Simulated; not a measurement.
**Lattice dynamics of TlCl (Pm-3m)**

Aim: the phonons of TlCl (Pm-3m) at a cell relaxed beforehand at this level. After the zone centre comes a 4×4×4 q mesh on a 12×12×12 k mesh.

Main program and level: unnamed code; DFT LDA, scalar-relativistic, plane waves, PAW; PAW set soft_1.

The database entry behind the starting cell differs from later determinations by our own check (0.1 to 0.3 % short, probably kX units), so it need not match the best structure at ambient conditions.

### 1. The structure

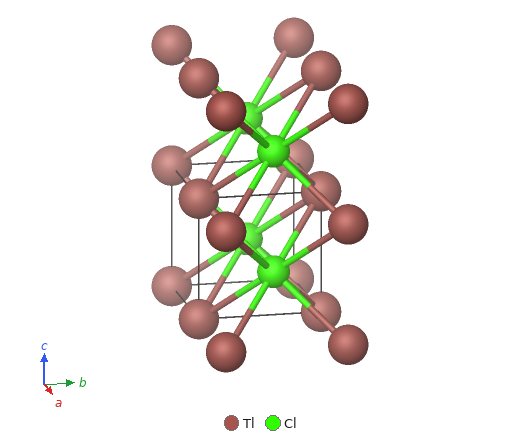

The starting structure, seen slightly off an axis (thallium brown, chlorine green). 2×1×2 cells are drawn. Some periodic images of atoms are drawn too.

### 2. Linear response at the zone centre

The cell comes from relaxations at this level that are not shown. The zone centre comes first: it holds the modes that light can see, as far as symmetry allows. The response to a homogeneous field gives the Born charges and the dielectric tensor, and its change with displacement the Raman tensors.

Input file input.yaml:

```yaml
crystal:
  lattice:
    - [3.6940908888, 0.0, 0.0]
    - [0.0, 3.6940908888, 0.0]
    - [0.0, 0.0, 3.6940908888]
  atoms:
    - { symbol: Tl, position: [0.0, 0.0, 0.0] }
    - { symbol: Cl, position: [0.5, 0.5, 0.5] }
kpoints:
  mp_grid: { grid: [12, 12, 12] }
hamiltonian:
  xc: lda
  pseudopotentials: { kind: paw, paw: { folder: soft_1 }, xc_functional: pbe }
scf:
  occupations: { method: fixed }
output:
  eigenvalues: true
phonons:
  method: dfpt
  dielectric: true
  rigid_motions: translations
  raman: true
```

On the command line:

```console
$ dft run input.yaml --threads 4 --pin off --max-ram 10240MiB --backend cpu --events-out ev --progress --plain --runs-dir out
```

Numbers of over 12 decimals in the logs are rounded to 6 here.

The program printed:

```text
Engine: dft, aarch64-unknown-linux-gnu
Pseudopotentials: kind: paw
Pseudopotential: Tl, paw, valence charge 13, recommended cutoff 420 eV (normal), soft_1/Tl.paw
Pseudopotential: Cl, paw, valence charge 7, recommended cutoff 420 eV (normal), soft_1/Cl.paw
Functional definition: SPW92
  exchange = slater_x
  correlation = pw_c
Crystal: 2 atoms, lattice volume = 50.411 Å³
Basis set: ecut = 420 eV, 1021 PW (Γ), exchange–correlation on 50×50×50 points (8 copies of the dense FFT grid, shifted against one another)
Bands: 14, of which v1, the nominal top of the filled ones, is band 10 counted from 1 (9 counted from 0)
Symmetry: 48 space group operations
k-points: 196 of 1728 (irreducible under 8 space group operations, time reversal used)
Non-local potential: Tl, projectors of the file, l = 0: 2, l = 1: 2, l = 2: 2, l = 3: 1
Non-local potential: Cl, projectors of the file, l = 0: 2, l = 1: 2, l = 2: 1
PAW form: soft (Blöchl's): semilocal exchange-correlation on the pseudo side does not see the compensation charge
PAW frozen core: Tl, regenerated for the run's functional, and the local potential with it (the file was generated under x = pbe(κ = 0.804, μ = 0.219515), c = pbe(β = 0.066725))
PAW frozen core: Cl, regenerated for the run's functional, and the local potential with it (the file was generated under x = pbe(κ = 0.804, μ = 0.219515), c = pbe(β = 0.066725))
PAW one-centre angular grid: Tl, 590 points (default); XC on 64 Gauss nodes
PAW one-centre angular grid: Cl, 110 points (default); XC on 64 Gauss nodes
Initial density: superposition of atomic densities (chi_scale 0.1, normalization cell, long waves kept (reshape's long-wave potential 0.00 eV rms))
Initial wavefunctions: pseudopotential atomic-orbital guess
Functional: x = slater, c = lda
SCF iter   1: F=—  HF=-12194.737925 eV  |F-HF|=—  |Δ(HF+E_count)|=         —  Δρ=4.48e-2  dr2=1.97e0  ethr=3.10e-3  ⟨swp⟩=4.2  Hψ=13202  notcnv=0  defer=299
preconditioner: auto → none  [insulator: Δε(μ)=0.875 eV  Ē_g=14.105 eV  n_scr=6 (ndim 8)  ℏωp=23.4 eV  f_vac=0.000  ε∞_Penn≈3.7]
SCF iter   2: F=—  HF=-12194.165139 eV  |F-HF|=—  |Δ(HF+E_count)|=   5.73e-1  Δρ=1.95e-2  dr2=2.91e-1  ethr=3.10e-3  ⟨swp⟩=3.0  Hψ=7344  notcnv=0  defer=324
SCF iter   3: F=—  HF=-12194.064977 eV  |F-HF|=—  |Δ(HF+E_count)|=   1.00e-1  Δρ=4.40e-3  dr2=6.38e-3  ethr=1.45e-3  ⟨swp⟩=2.2  Hψ=5354  notcnv=0  defer=389
SCF iter   4: F=—  HF=-12194.063633 eV  |F-HF|=—  |Δ(HF+E_count)|=   1.34e-3  Δρ=9.29e-4  dr2=3.73e-4  ethr=3.19e-5  ⟨swp⟩=2.1  Hψ=5170  notcnv=0  defer=382
SCF iter   5: F=—  HF=-12194.063586 eV  |F-HF|=—  |Δ(HF+E_count)|=   4.72e-5  Δρ=5.51e-5  dr2=2.12e-6  ethr=1.86e-6  ⟨swp⟩=2.5  Hψ=4675  notcnv=0  defer=382
SCF iter   6: F=—  HF=-12194.063581 eV  |F-HF|=—  |Δ(HF+E_count)|=   4.82e-6  Δρ=1.60e-5  dr2=1.47e-7  ethr=1.06e-8  ⟨swp⟩=2.0  Hψ=4698  notcnv=0  defer=151
SCF iter   7: F=—  HF=-12194.063581 eV  |F-HF|=—  |Δ(HF+E_count)|=   3.21e-8  Δρ=1.73e-6  dr2=2.51e-9  ethr=7.37e-10  ⟨swp⟩=2.7  Hψ=4409  notcnv=0  defer=146
SCF iter   8: F=-12194.063581 eV  HF=-12194.063581 eV  |F-HF|=2.00e-11  |Δ(HF+E_count)|=  9.75e-10  Δρ=1.75e-7  dr2=2.63e-11  ethr=1.00e-12  ⟨swp⟩=9.7  Hψ=20081  notcnv=0
SCF 1 converged in 8 iterations: F = -12194.063581 eV  dr2 = 2.63e-11
  greatest PAW one-centre occupation: 0.967 electrons in one spin orbital (limit 2), on the Tl atom at site 0 (counted from 0), in its partial waves of l = 2
DFPT response loops at Γ: preconditioner auto → none (the input reference at scf.mixing.eps_inf says where Resta's filter doesn't serve); β = 0.50; Broyden in place of MSR1
── the response to a field inside a basis, on 12×12×12 k-points: an SCF that follows is theirs, and a resumed run solves both again ──
Bands: 11, of which v1, the nominal top of the filled ones, is band 10 counted from 1 (9 counted from 0)
k-points: 56
Initial density: handed on by an earlier stage of this run
Initial wavefunctions: pseudopotential atomic-orbital guess (no wavefunctions were taken with the density)
Eigensolver: Dense (56 Hₖ)
SCF iter   1: F=—  HF=-12194.062318 eV  |F-HF|=—  |Δ(HF+E_count)|=         —  Δρ=7.49e-5  dr2=3.90e-7  ethr=1.00e-1
preconditioner: auto → none  [insulator: Δε(μ)=1.692 eV  Ē_g=11.141 eV  n_scr=6 (ndim 8)  ℏωp=23.4 eV  f_vac=0.000  ε∞_Penn≈5.4]
SCF iter   2: F=—  HF=-12194.062318 eV  |F-HF|=—  |Δ(HF+E_count)|=   2.84e-7  Δρ=3.67e-5  dr2=9.45e-8  ethr=1.95e-9
SCF iter   3: F=—  HF=-12194.062318 eV  |F-HF|=—  |Δ(HF+E_count)|=   1.08e-7  Δρ=5.83e-6  dr2=2.39e-8  ethr=4.73e-10
SCF iter   4: F=-12194.062318 eV  HF=-12194.062318 eV  |F-HF|=3.64e-12  |Δ(HF+E_count)|=   7.64e-9  Δρ=4.62e-7  dr2=4.76e-11  ethr=1.20e-10
SCF 1 converged in 4 iterations: F = -12194.062318 eV  dr2 = 4.76e-11
DFPT response loops at Γ: mixed as the last ones told, above
DFPT response loops at Γ: mixed as the last ones told, above
WARN: field response: ε∞ stands inside a basis, on 12×12×12 points; the force constants stand on the 12×12×12 k-mesh, whose period is 12.96 times the interband length at k = (0.0000, 0.0000, -0.5000), direct gap 1.576 eV, under 14: take them and everything formed from them as unconverged, and compare with a denser kpoints.mp_grid
SCF converged after 8 iterations
Free energy (F): -12194.063581 eV
Harris-Foulkes:  -12194.063581 eV  (|F-HF|=2.00e-11)
Internal energy: -12194.063581 eV  (E = F + TS)
E sigma→0 (E₀):  -12194.063581 eV
Fermi energy:    6.624364 eV
--- Per-component energies (eV) ---
  E_band       = -17.568868
  E_kinetic    = 418.521659
  E_local      = -1040.361404  (includes V_loc(G=0)·N_el)
  E_nonlocal   = 352.749570
  E_hartree    = 368.448381
  E_xc         = -292.159109
  E_vxc        = -241.525023  (∫ρ·V_xc dr)
  E_paw        = -10511.325859  (= ΣΔE_a)
  E_vpaw       = -243.850529  (= ΣTr[D̂ρ^β])
  E_aug_tail   = 0.000076  (compensation charges beyond the density's cutoff)
  E_ewald      = -1489.985946
  E_core_change = 0.049051  (= ΣΔE_core)
  E_smearing   = -0.000000  (= −TS)
  E_closure    = 0.000000  (closes the sum)
  Σ components = -12194.063581   (vs F -12194.063581, Δ=0.00e0)
--- Band table (eV; the first three rows and the last of 196) ---
  k-point 0: bands = [... 6 lower, 1.6211, 4.5515, 4.5515, 4.5515, 13.9059, 13.9059, 14.7007, 14.7007]
  k-point 1: bands = [... 6 lower, 1.5127, 4.5872, 4.5872, 4.6393, 13.3276, 13.9430, 14.5759, 14.5759]
  k-point 2: bands = [... 6 lower, 1.2368, 4.6868, 4.6868, 4.8832, 12.2009, 14.0502, 14.2412, 14.2412]
  k-point 195: bands = [... 6 lower, 4.0340, 4.0340, 4.0340, 4.4174, 8.4804, 8.4804, 8.4804, 19.8525]
--- Phonons (Γ-DFPT): 2 representative perturbations + reference, on 196 of 1728 k-points (Σ response iterations 6) ---
  k mesh reduced under 8 symmetry operations, with k and −k counted as one. Each operation leaves every solved perturbation unchanged. A smaller set is not considered because the run solves the response to a homogeneous field
  ASR residual: 3.740e-5 → 0.000e0 eV/Å²; symmetrization residual: 9.473e-7 eV/Å²
  ASR residual per site (eV/Å²): 3.74e-5 8.48e-6
  Γ frequencies (cm⁻¹): 0.00 0.00 0.00 64.07 64.07 64.07
  ε∞ (high-frequency dielectric tensor):
        6.331772     0.000000    -0.000000
        0.000000     6.331772     0.000000
       -0.000000     0.000000     6.331772
  ε⁰ (static dielectric tensor: ions relaxed, cell fixed):
       43.431115     0.000000    -0.000000
        0.000000    43.431115    -0.000000
       -0.000000    -0.000000    43.431115
  ε⁰ − ε∞ (ionic part):
       37.099343     0.000000     0.000000
        0.000000    37.099343    -0.000000
        0.000000    -0.000000    37.099343
  softest optical mode at Γ: 64.07 cm⁻¹; the repairs (sum rule, projections) moved no ω² at Γ by more than (0.33 cm⁻¹)²
  Born effective charges Z* (e; rows j = field, columns β = displacement):
    site 0:
         2.17107   -0.00000    0.00000
         0.00000    2.17107    0.00000
         0.00000   -0.00000    2.17107
    site 1:
        -2.17107    0.00000    0.00000
        -0.00000   -2.17107    0.00000
         0.00000    0.00000   -2.17107
  Z* charge neutrality: 6.486e-6 e pre-enforcement
  solved inside a basis spanned on kpoints, on 12×12×12 k-points transformed towards the longest dipole: ε∞ is read to err by 2.0e-2, Z* by 1.4e-2 e (field_mesh: kpoints solves on kpoints); Z* is corrected for what the basis lacks
  Raman tensors (in the event stream and the table raman_tensors.tsv): an entry may err by 8.6e-4 Å², one of the second-order susceptibility by 3.4e-19 pm/V (basis, points and sum rule); their sum over the sites missed zero by 5.788e-21 Å² ahead of its enforcement
  optical modes at Γ without the LO–TO term, one row a degenerate level:
      ω (cm⁻¹)  modes    IR ((D/Å)²/amu)  static Raman (Å⁴/amu)  depolarisation
         64.07      3            10.7989                 0.0000               —
  optical modes at Γ + LO–TO along q̂ = [1.0000, 0.0000, 0.0000]:
      ω (cm⁻¹)  modes    IR ((D/Å)²/amu)  static Raman (Å⁴/amu)  depolarisation
         64.07      2             7.1993                 0.0000               —
        167.80      1             3.5996                 0.0000               —
  optical modes at Γ + LO–TO along q̂ = [0.0000, 1.0000, 0.0000]:
      ω (cm⁻¹)  modes    IR ((D/Å)²/amu)  static Raman (Å⁴/amu)  depolarisation
         64.07      2             7.1993                 0.0000               —
        167.80      1             3.5996                 0.0000               —
  optical modes at Γ + LO–TO along q̂ = [0.0000, 0.0000, 1.0000]:
      ω (cm⁻¹)  modes    IR ((D/Å)²/amu)  static Raman (Å⁴/amu)  depolarisation
         64.07      2             7.1993                 0.0000               —
        167.80      1             3.5996                 0.0000               —
```

The job ended after 49 s (4 threads of Arm Neoverse V2, shared host; peak memory 0.83 GiB; 3.1 min of CPU time).

Reading the cycles: dr2 is the Hartree energy of the density residual (eV), the measure of convergence; HF is the Harris–Foulkes estimate of the energy, which meets the free energy F at convergence.

This step gave:

```
gap on the k-mesh                                       : 1.576 eV
volume per atom                                         : 25.21 Å³
sum-rule residual before enforcement                    : 3.74e-5 eV/Å²
miss of the charge sum rule                             : 6.49e-6 e
estimated error of the dielectric tensor                : 0.02007
estimated error of the Born charges                     : 0.01367 e
point group                                             : m-3m
highest optical mode at the zone centre (no LO-TO term) : 64.07 cm⁻¹
lowest optical zone-centre mode                         : 64.07 cm⁻¹
mean high-frequency dielectric constant                 : 6.332
largest Born charge (third of the trace)                : 2.171 e
mean static dielectric constant                         : 43.43
top of the zone-centre spectrum with the field          : 167.8 cm⁻¹
```

Without the LO-TO term. Patterns of degenerate modes are one choice out of their space. Modes at Γ, with each element's share of the kinetic energy:

```
mode  frequency (cm⁻¹)  symmetry  Tl %  Cl %
   1               0.0  acoustic    85    15
   2               0.0  acoustic    85    15
   3               0.0  acoustic    85    15
   4              64.1       T1u    15    85
   5              64.1       T1u    15    85
   6              64.1       T1u    15    85
```

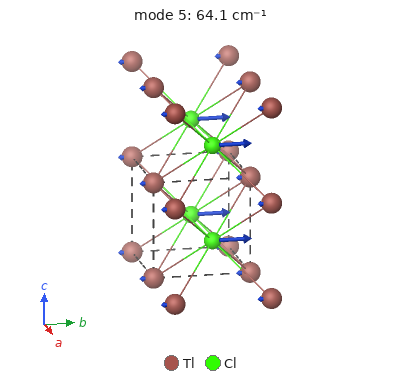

Displacement patterns of mode 5 at Γ; arrows are exaggerated. 2×1×2 cells are drawn. Some periodic images of atoms are drawn too.

Optical modes at the zone centre, without and with the macroscopic field of the longitudinal modes; each column is sorted by frequency, so a row need not hold one and the same mode. Modes with and without the field, by row:

```
rank among optical modes  no field (cm⁻¹)  q along (1, 0, 0) (cm⁻¹)
                       1             64.1                      64.1
                       2             64.1                      64.1
                       3             64.1                     167.8
```

Born charge (rows field, columns displacement) (e), principal values of the symmetric part by kind of site:

```
atom  atoms with these values    low  middle   high   mean
 Tl1                        1   2.17    2.17   2.17   2.17
 Cl2                        1  -2.17   -2.17  -2.17  -2.17
```

In full for Cl2:

```
-2.17  0.00  0.00
 0.00 -2.17  0.00
 0.00  0.00 -2.17
```

High-frequency dielectric tensor:

```
6.33 0.00 0.00
0.00 6.33 0.00
0.00 0.00 6.33
```

Static dielectric tensor (ions relaxed, fixed cell):

```
43.43  0.00  0.00
 0.00 43.43  0.00
 0.00  0.00 43.43
```

Transverse modes. Lines of the infrared spectrum (strongest = 100):

```
position (cm⁻¹)  label  relative intensity
             64    T1u                 100
```

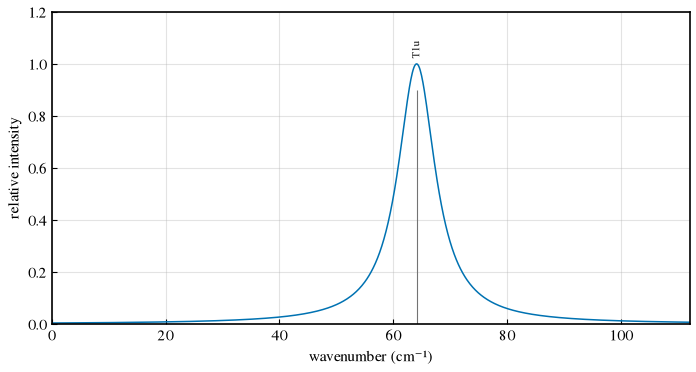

The infrared spectrum, broadened with Lorentzians of width 8 cm⁻¹; bars mark the lines.

Before it was imposed, the acoustic sum rule was missed by 3.7e-5 eV/Å² and the charge sum rule by 6.5e-6 e. Small misses are needed for a sound result but don't prove that mesh and cutoff are converged. The lowest optical mode is real, 64.1 cm⁻¹.

The log warns of the k mesh: “the force constants stand on the 12×12×12 k-mesh, whose period is 12.96 times the interband length at k = (0.0000, 0.0000, -0.5000), direct gap 1.576 eV, under 14: take them and everything formed from them as unconverged”.

(Continued in part 2 of 2.)

[Logs are printed without paths, hosts, clocks, repeated set-up lines and the standing remarks that a program may print on its own settings, such as how far it seeks lower states.]

[Hosts, paths, dates, database ids (printed as entryN), source tags and the programs' standing remarks are cut or masked in the printed files.]
